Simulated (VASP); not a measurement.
# The band structure of CrIr₃

CrIr₃ in the cubic space group Pm3̄m; a = 3.814 Å. These bands were taken from an r²SCAN calculation with spin–orbit coupling by VASP (7 × 7 × 7 k-points). Zero is the Fermi level.

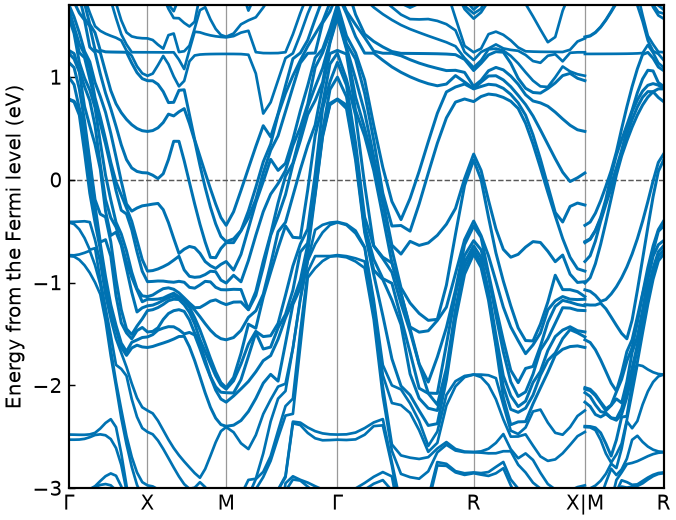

There is no gap: 13 bands pass through the Fermi level on the path. The lowest of them runs from −2.69 eV between M and R (about 33 % of the way from M) to 0.78 eV at Γ. Another, higher up, runs from −2.34 eV between M and R (about 40 % of the way from M) to 0.79 eV at Γ. Whether CrIr₃ takes this structure at room conditions isn't tested here.

Cost of the run (VASP, SCF and bands, r2SCAN, spin-orbit, CrIr3, 4 atoms, k-mesh 7×7×7, cutoff 400 eV): 52 min of wall time on 4 MPI ranks of Intel Xeon 6975P-C (Granite Rapids), shared host.
